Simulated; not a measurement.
# SiH₃Br (singlet): wave-function methods side by side at distance Br1–H2 along a hydrogen transfer = 2.182 Å, cc-pVDZ, part 2 of 2

Gaussian basis; cc-pVDZ, core rule «outside noble gas», up to 19 orbitals frozen. Earlier steps stand in the parts before.

## Step 8: CCSDT(Q) on UHF

The input, in.yaml:

```yaml
crystal:
  periodic: [false, false, false]
  atoms:
    - {symbol: Br, position_ang: [-1.013037, 0.015876, 0.000000]}
    - {symbol: H, position_ang: [1.168963, 0.015876, 0.000000]}
    - {symbol: Si, position_ang: [2.608963, 0.015876, 0.000000]}
    - {symbol: H, position_ang: [3.221143, -0.858408, 1.090012]}
    - {symbol: H, position_ang: [3.221143, -0.858408, -1.090012]}
basis:
  gaussian: {orbitals: cc-pVDZ}
magnetization: {spin_polarized: true, initial_magnetization: 0}
correlation: {method: ccsdt_q, electrons: outside_noble_gas}
```

Started as:

```
$ dft run in.yaml --threads 1 --pin off --events-out ev --progress --plain --max-ram 2393MiB
```

What it wrote, cut to the lines that bear on the results:

```text
Functional definition: HF
  name "HF"
  cite "Fock, Z. Phys. 61, 126 (1930) doi:10.1007/BF01340294"
  parent pbe
[...]
1137 factors; integrals over basis functions are off by at most 1.9e-7 eV
[...]
mean field -77905.54066721 eV, -2862.9758132479 hartree, gradient 1.8e-6 eV, S^2 0.973501; 17 other end points of the search recorded, 0 dependent functions left out
determinant -77905.54066721 eV, -2862.9758132479 hartree, with singles and doubles -77911.93280482 eV, -2863.2107199724 hartree
determinant -77905.09807299 eV, -2862.9595482104 hartree, with singles and doubles -77911.45353116 eV, -2863.1931069903 hartree
determinant -77905.09248190 eV, -2862.9593427414 hartree, with singles and doubles -77911.44435406 eV, -2863.1927697381 hartree
determinant -77902.82132841 eV, -2862.8758793903 hartree, with singles and doubles -77910.28014257 eV, -2863.1499857549 hartree
[...]
determinant -77905.09807299 eV, -2862.9595482104 hartree, with singles and doubles -77911.45443330 eV, -2863.1931401432 hartree
determinant -77905.09248190 eV, -2862.9593427414 hartree, with singles and doubles -77911.44439613 eV, -2863.1927712839 hartree
determinant -77903.81188612 eV, -2862.9122817147 hartree, with singles and doubles -77911.58756353 eV, -2863.1980325890 hartree
19 core orbitals not correlated: weight in the atoms' cores, before any rotation towards them, 1.000 or more for the frozen orbitals, at most 0.000 for the correlated occupied ones
reference -77905.54066721 eV, -2862.9758132479 hartree; 7, 7 occupied and 34, 34 virtual orbitals, 1137 factors
second order -5.27797718 eV of doubles, -0.00000000 eV of singles
cycle   1  -6.09598566 eV  change   -8.2e-1 eV  update   7.2e-2
[...]
cycle  59  -6.58835622 eV  change   -4.1e-7 eV  update   5.4e-7
perturbative correction -0.03324607 eV, -0.0012217707 hartree
Total energy: -77912.16226951 eV, -2863.2191526441 hartree
```

Wall time 95 s (1 thread of AMD EPYC 7R43, shared host); peak memory 0.66 GiB.

From the report: ⟨S²⟩ of the determinant 0.974 (pure singlet: 0.00); correlation -6.6216 eV; T1 0.051; largest double amplitude 0.42. The determinant is far from a pure spin state, so its energy mixes those of several spin states (harmless only where they are near-degenerate, as at dissociation).

## Step 9: CASSCF and MRCISD+Q, 2 electrons in 2 orbitals

Edit in.yaml of step 8 so:

```diff
@@ -10,3 +10,2 @@
   gaussian: {orbitals: cc-pVDZ}
-magnetization: {spin_polarized: true, initial_magnetization: 0}
-correlation: {method: ccsdt_q, electrons: outside_noble_gas}
+correlation: {method: fic_mrcisd_q, electrons: outside_noble_gas, active_space: {window: {electrons: 2, orbitals: 2}}}
```

Launched as before.

What it wrote, cut to the lines that bear on the results:

```text
Functional definition: HF
  name "HF"
  cite "Fock, Z. Phys. 61, 126 (1930) doi:10.1007/BF01340294"
  parent pbe
[...]
627 factors; integrals over basis functions are off by at most 1.3e-3 eV
[...]
mean field -77903.81184099 eV, -2862.9122800562 hartree, gradient 7.7e-7 eV, S^2 0.000000; 0 other end points of the search recorded, 0 dependent functions left out; unrestricted orbitals would lower it
reference -77903.81184099 eV, -2862.9122800562 hartree; 26, 26 occupied and 34, 34 virtual orbitals, 627 factors
state -77905.52020970 eV, -2862.9750614484 hartree
contracted CI cycle   1: correlation 0.00000000 eV, 0.0000000000 hartree, residual 1.92e1 eV
contracted CI cycle   2: correlation -5.84386024 eV, -0.2147579027 hartree, residual 2.34e0 eV
contracted CI cycle   3: correlation -5.95130618 eV, -0.2187064683 hartree, residual 5.10e-1 eV
contracted CI cycle   4: correlation -5.95630519 eV, -0.2188901784 hartree, residual 1.22e-1 eV
contracted CI cycle   5: correlation -5.95665000 eV, -0.2189028500 hartree, residual 3.58e-2 eV
contracted CI cycle   6: correlation -5.95667798 eV, -0.2189038783 hartree, residual 1.03e-2 eV
contracted CI cycle   7: correlation -5.95668036 eV, -0.2189039655 hartree, residual 3.50e-3 eV
contracted CI cycle   8: correlation -5.95668067 eV, -0.2189039771 hartree, residual 1.45e-3 eV
state -77905.52020970 eV, -2862.9750614484 hartree; corrected -77912.12519010 eV, -2863.2177900010 hartree
Total energy: -77912.12519010 eV, -2863.2177900010 hartree
```

Run time: 2 s. Hardware: 1 thread of AMD EPYC 7R43, shared host.

From the report: 4 determinants; active occupations 1.42, 0.58.

## Step 10: CASSCF and NEVPT2, 2 electrons in 2 orbitals

Edit in.yaml of step 9 so:

```diff
@@ -10,2 +10,2 @@
   gaussian: {orbitals: cc-pVDZ}
-correlation: {method: fic_mrcisd_q, electrons: outside_noble_gas, active_space: {window: {electrons: 2, orbitals: 2}}}
+correlation: {method: sc_nevpt2, electrons: outside_noble_gas, active_space: {window: {electrons: 2, orbitals: 2}}}
```

The command is unchanged.

What it wrote:

```text
Functional definition: HF
  name "HF"
  cite "Fock, Z. Phys. 61, 126 (1930) doi:10.1007/BF01340294"
  parent pbe
  exchange = exact_x
  correlation = 0
627 factors; integrals over basis functions are off by at most 1.3e-3 eV
mean field evaluation 1: about -77901.6124 eV, gradient 2.0e1 eV
mean field evaluation 2: about -77901.6137 eV, gradient 2.0e1 eV
mean field evaluation 4: about -77903.7685 eV, gradient 2.0e0 eV
mean field evaluation 8: about -77903.8118 eV, gradient 6.3e-3 eV
mean field -77903.81184099 eV, -2862.9122800562 hartree, gradient 7.7e-7 eV, S^2 0.000000; 0 other end points of the search recorded, 0 dependent functions left out; unrestricted orbitals would lower it
reference -77903.81184099 eV, -2862.9122800562 hartree; 26, 26 occupied and 34, 34 virtual orbitals, 627 factors
state -77905.52020970 eV, -2862.9750614484 hartree
state -77905.52020970 eV, -2862.9750614484 hartree; corrected -77910.97948907 eV, -2863.1756862647 hartree
Total energy: -77910.97948907 eV, -2863.1756862647 hartree
```

Run time: 2 s. Hardware: 1 thread of AMD EPYC 7R43, shared host.

From the report: 4 determinants; active occupations 1.42, 0.58.

## Step 11: CASSCF and NEVPT2, 14 electrons in 11 orbitals

Edit in.yaml of step 10 so:

```diff
@@ -10,2 +10,2 @@
   gaussian: {orbitals: cc-pVDZ}
-correlation: {method: sc_nevpt2, electrons: outside_noble_gas, active_space: {window: {electrons: 2, orbitals: 2}}}
+correlation: {method: sc_nevpt2, electrons: outside_noble_gas, active_space: {window: {electrons: 14, orbitals: 11}, shells: [{species: Br, l: s, shell: 4}, {species: Br, l: p, shell: 4}, {species: H, l: s, shell: 1}, {species: Si, l: s, shell: 3}, {species: Si, l: p, shell: 3}]}}
```

Launched as before.

What it wrote:

```text
Functional definition: HF
  name "HF"
  cite "Fock, Z. Phys. 61, 126 (1930) doi:10.1007/BF01340294"
  parent pbe
  exchange = exact_x
  correlation = 0
1137 factors; integrals over basis functions are off by at most 1.9e-7 eV
mean field evaluation 1: about -77901.6121 eV, gradient 2.0e1 eV
mean field evaluation 2: about -77901.6137 eV, gradient 2.0e1 eV
mean field evaluation 4: about -77903.7682 eV, gradient 2.0e0 eV
mean field evaluation 8: about -77903.8119 eV, gradient 6.3e-3 eV
mean field -77903.81188612 eV, -2862.9122817147 hartree, gradient 8.1e-7 eV, S^2 0.000000; 0 other end points of the search recorded, 0 dependent functions left out; unrestricted orbitals would lower it
reference -77903.81188612 eV, -2862.9122817147 hartree; 26, 26 occupied and 34, 34 virtual orbitals, 1137 factors
state -77906.74637444 eV, -2863.0201221712 hartree
state -77906.74637444 eV, -2863.0201221712 hartree; corrected -77910.72287699 eV, -2863.1662559446 hartree
Total energy: -77910.72287699 eV, -2863.1662559446 hartree
Checks for a lower state left out: starts, orbital_swaps
```

It took 8.5 s on 1 thread of AMD EPYC 7R43, shared host.

From the report: 54,692 determinants; active occupations 2.00, 2.00, 2.00, 1.99, 1.98, 1.97, 1.44, 0.57, 0.03, 0.02, 0.02.

## Step 12: How many determinants matter

Natural occupations of the CASSCF valence state about the gap (report; correlated orbitals 3 to 11): 2.000, 1.986, 1.977, 1.971, 1.436, 0.566, 0.026, 0.024, 0.016. The count of effectively unpaired electrons, Σ n²(2 − n)², is 1.33; a single determinant of this spin has 0.

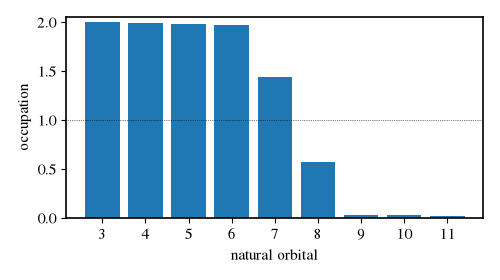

Natural occupations of the CASSCF valence state.

## Step 13: The ladder

No level here is safe as a reference; RCCSDT(Q) serves as a yardstick only. Rows without a time come out of other runs: HF, MP2 and CCSD of CCSD(T), CCSDT of CCSDT(Q), CASSCF and MRCISD of the multireference runs.

Differences are taken before rounding.

```
        method  energy from the lowest RHF (kJ/mol)  from RCCSDT(Q) (kJ/mol)   time
           RHF                                  0.0                   +810.0       
           UHF                               -166.8                   +643.2       
          RMP2                               -630.1                   +179.9       
          UMP2                               -676.0                   +133.9       
          CISD                               -652.7                   +157.2  1.6 s
         RCCSD                               -751.3                    +58.6       
         UCCSD                               -784.1                    +25.9       
      RCCSD(T)                               -808.2                     +1.8  2.5 s
      UCCSD(T)                               -794.7                    +15.3   19 s
       BCCD(T)                               -796.3                    +13.7    2 s
        RCCSDT                               -802.5                     +7.5       
        UCCSDT                               -802.5                     +7.5       
     RCCSDT(Q)                               -810.0                        0   16 s
     UCCSDT(Q)                               -805.7                     +4.3   95 s
   CASSCF pair                               -164.8                   +645.1       
   NEVPT2 pair                               -691.6                   +118.4    2 s
   MRCISD pair                               -739.6                    +70.4       
 MRCISD+Q pair                               -802.1                     +7.9    2 s
CASSCF valence                               -283.1                   +526.8       
NEVPT2 valence                               -666.8                   +143.2  8.5 s
```

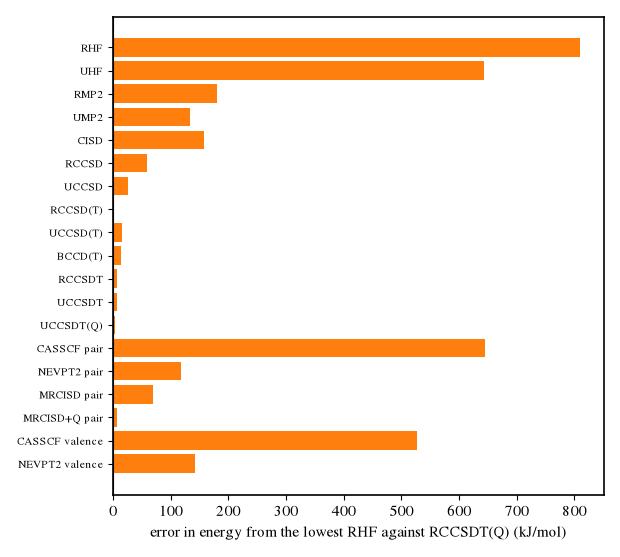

How far each level lands from RCCSDT(Q).

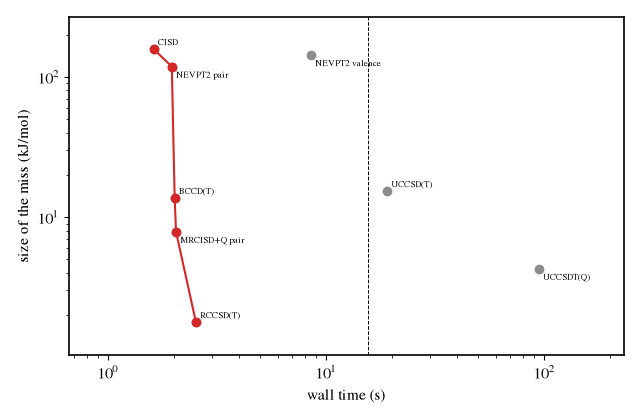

Accuracy for the time spent; red marks the levels that beat every quicker one drawn (of those quicker than the yardstick), and the dashed line is the time of RCCSDT(Q). Times are from a shared host.

The program flags RCCSD(T), BCCD(T), RCCSDT(Q) as in doubt (see the logs), so the zero of the table is itself unsure.

## Step 14: Summary of results

What follows sums up all 2 parts.

| quantity | value |
| --- | --- |
| RCCSDT(Q) below the RHF energy | -8.3949 eV |
| RMP2 from RCCSDT(Q) | +179.9 kJ/mol |
| UMP2 from RCCSDT(Q) | +133.9 kJ/mol |
| RCCSD from RCCSDT(Q) | +58.6 kJ/mol |
| RCCSD(T) from RCCSDT(Q) | +1.8 kJ/mol |
| UCCSD(T) from RCCSDT(Q) | +15.3 kJ/mol |
| UCCSDT(Q) from RCCSDT(Q) | +4.3 kJ/mol |
| NEVPT2 pair from RCCSDT(Q) | +118.4 kJ/mol |
| MRCISD+Q pair from RCCSDT(Q) | +7.9 kJ/mol |
| NEVPT2 valence from RCCSDT(Q) | +143.2 kJ/mol |
| T1 diagnostic | 0.072 |
| effectively unpaired electrons | 1.33 |

**Reading.** RCCSD(T) lands +1.8 kJ/mol from the yardstick (0.2 % of the correlation energy). CCSD(T) misses by +1.8 kJ/mol on the restricted determinant and by +15.3 kJ/mol on the unrestricted one; the two need not hold the same state or core. The occupations show strong static correlation (1.3 unpaired electrons where one determinant has 0). Warnings: restricted reference is unstable; spin contamination; large T1 diagnostic.
